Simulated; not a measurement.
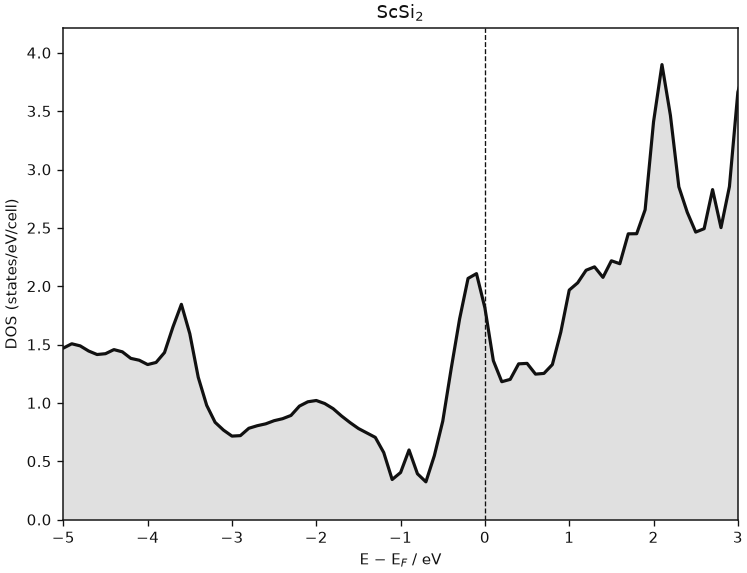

Density of states. Energies are counted from the Fermi level.

System: AlB2-type ScSi2, space group P6/mmm (No. 191), 3 atoms in the cell, volume scaled by a factor 0.92.

```cif
data_structure
_symmetry_space_group_name_H-M 'P6/mmm'
_symmetry_Int_Tables_number 191
_cell_length_a 3.5597
_cell_length_b 3.5597
_cell_length_c 3.7639
_cell_angle_alpha 90.000
_cell_angle_beta 90.000
_cell_angle_gamma 120.000
_cell_volume 41.30
loop_
_atom_site_label
_atom_site_type_symbol
_atom_site_symmetry_multiplicity
_atom_site_Wyckoff_symbol
_atom_site_fract_x
_atom_site_fract_y
_atom_site_fract_z
_atom_site_occupancy
Sc1 Sc 1 a 0.00000 0.00000 0.00000 1
Si1 Si 2 d 0.66667 0.33333 0.50000 1
```

Level of theory: LDA with D3(BJ) dispersion, JTH PAW LDA, no spin polarisation, no spin-orbit coupling, 8×8×7 k mesh in the self-consistent step, 1350 eV cutoff, cold smearing of 0.1 eV.

> Metal or insulator, and how many states lie at the Fermi level?

It is a metal. The density of states at the Fermi level is about 1.7 per eV and cell (mean within 0.25 eV), or 0.57 per atom.

The density of states comes from the program's own step for it, whose mesh and broadening can differ from those of the self-consistent step. The cell is at 29 GPa in this functional.

Time and hardware: the run behind this (3 atoms in its input) took 3.8 s of wall time on 2 threads of Intel Xeon 6975P-C (Granite Rapids). The command was `dft run input.yaml --threads 2 --pin off --max-ram 5120MiB --backend cpu --events-out ev --progress --plain --runs-dir out`. The host was shared, so the time is rough. The program was a development build.
